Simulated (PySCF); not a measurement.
**HCN (hydrogen cyanide): wB97M-V/cc-pVTZ**

Aim: the vertical singlet–triplet gap of HCN (hydrogen cyanide) at wB97M-V/cc-pVTZ, from 2 runs. Input form: a Python script.

The calculation is run with PySCF 2.14.0.

3 further runs of the same task are left out: 3 set aside as unsound or not needed.

**Measured values to compare with.**

NIST CCCBDB quotes, for the gas: dipole moment 2.98 D.

How close the calculation comes is told below.

## (1) Starting point

The species is HCN (3 atoms), meant as a singlet with charge 0. SMILES: `C#N`. The shape is that of a PBE0-D4/def2-TZVP optimisation.

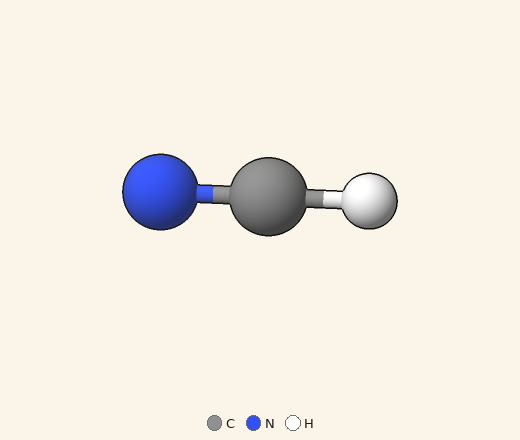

The structure, seen from a chosen angle (carbon grey, nitrogen blue, hydrogen white).

## (2) The energy at wB97M-V/cc-pVTZ

Contents of input.py:

```python
from pyscf import gto, dft

mol = gto.Mole()
mol.atom = '''
C     -0.005600    -0.024400    -0.005600
N      0.252000     1.061000     0.255200
H     -0.246400    -1.036600    -0.249500
'''
mol.charge = 0
mol.basis = 'cc-pvtz'
mol.max_memory = 1860
mol.verbose = 4
mol.build()

mf = dft.RKS(mol, xc='wb97m-v')
mf.conv_tol = 1e-10
mf.nlcgrids.level = 1
mf.grids.level = 5
mf.kernel()
if not mf.converged:
    mf = mf.newton().run(mf.mo_coeff, mf.mo_occ)

energy = mf.e_tot
print(f'total energy: {energy:.8f} hartree')
```

Run with:

```sh
$ OMP_NUM_THREADS=1 python input.py
```

Standard output:

```text
PySCF version 2.14.0

[INPUT] num. atoms = 3
[INPUT] num. electrons = 14
[INPUT] charge = 0
[INPUT] spin (= nelec alpha-beta = 2S) = 0
[INPUT] symmetry False subgroup None
[INPUT] Mole.unit = angstrom
[INPUT] Symbol           X                Y                Z      unit          X                Y                Z       unit  Magmom
[INPUT]  1 C     -0.005600000000  -0.024400000000  -0.005600000000 AA   -0.010582466298  -0.046109317439  -0.010582466298 Bohr   0.0
[INPUT]  2 N      0.252000000000   1.061000000000   0.255200000000 AA    0.476210983390   2.004999418164   0.482258106989 Bohr   0.0
[INPUT]  3 H     -0.246400000000  -1.036600000000  -0.249500000000 AA   -0.465628517093  -1.958890100724  -0.471486668079 Bohr   0.0

nuclear repulsion = 24.0441685854016
number of shells = 24
number of NR pGTOs = 100
number of NR cGTOs = 74
basis = cc-pvtz
ecp = {}

[... 61 lines left out ...]
converged SCF energy = -93.42881096404
total energy: -93.42881096 hartree
```

Wall time 19 s (1 thread of Arm Neoverse V1, shared host); peak memory 0.38 GiB.

## (3) The triplet, same level

Contents of run.py:

```python
from pyscf import gto, dft

system = gto.M(
    atom='''
C     -0.010582    -0.046109    -0.010582
N      0.476211     2.004999     0.482258
H     -0.465629    -1.958890    -0.471487
''',
    basis='cc-pvtz',
    verbose=3,
    max_memory=1860,
    spin=2,
    unit='bohr',
)

ks = dft.UKS(system)
ks.xc = 'wb97m-v'
ks.conv_tol = 1e-10
ks.nlcgrids.level = 1
ks.grids.level = 5
ks.kernel()
if not ks.converged:
    ks = ks.newton().run(ks.mo_coeff, ks.mo_occ)

energy = ks.e_tot
print('E(%s) = %.9f' % ('WB97M-V', energy))
```

Run with:

```sh
$ OMP_NUM_THREADS=1 python run.py
```

Standard output:

```text
WARN: HOMO 0.0205708151783563 >= LUMO -0.402278344276718

converged SCF energy = -93.1731971161569  <S^2> = 2.0043126  2S+1 = 3.0028737
E(WB97M-V) = -93.173197116
```

It took 41 s on 1 thread of Arm Neoverse V1, shared host; peak memory 0.39 GiB.

## (4) Outcome

At wB97M-V/cc-pVTZ:

| quantity | value |
| --- | --- |
| singlet: total energy | -93.42881 Eh |
| singlet: dipole moment | 2.99 D |
| singlet: HOMO energy | -12.77 eV |
| singlet: LUMO energy | 2.79 eV |
| singlet: HOMO–LUMO gap | 15.56 eV |
| triplet: total energy | -93.17320 Eh |
| triplet: dipole moment | 2.28 D |
| triplet: HOMO energy (highest over α and β) | -5.81 eV |
| triplet: LUMO energy (lowest over α and β) | -3.95 eV |
| triplet: ⟨S²⟩ | 2.004 |
| vertical energy of the triplet above the singlet | 6.956 eV |

At this shape the triplet lies 6.96 eV (160 kcal/mol) above the singlet. At wB97M-V/cc-pVTZ: The measured dipole moment is 2.98 D (NIST CCCBDB); the computed value is 0.01 D (0.4 %) too high. Mulliken charges (triplet) run from -0.17 on C1 to +0.15 on H3.
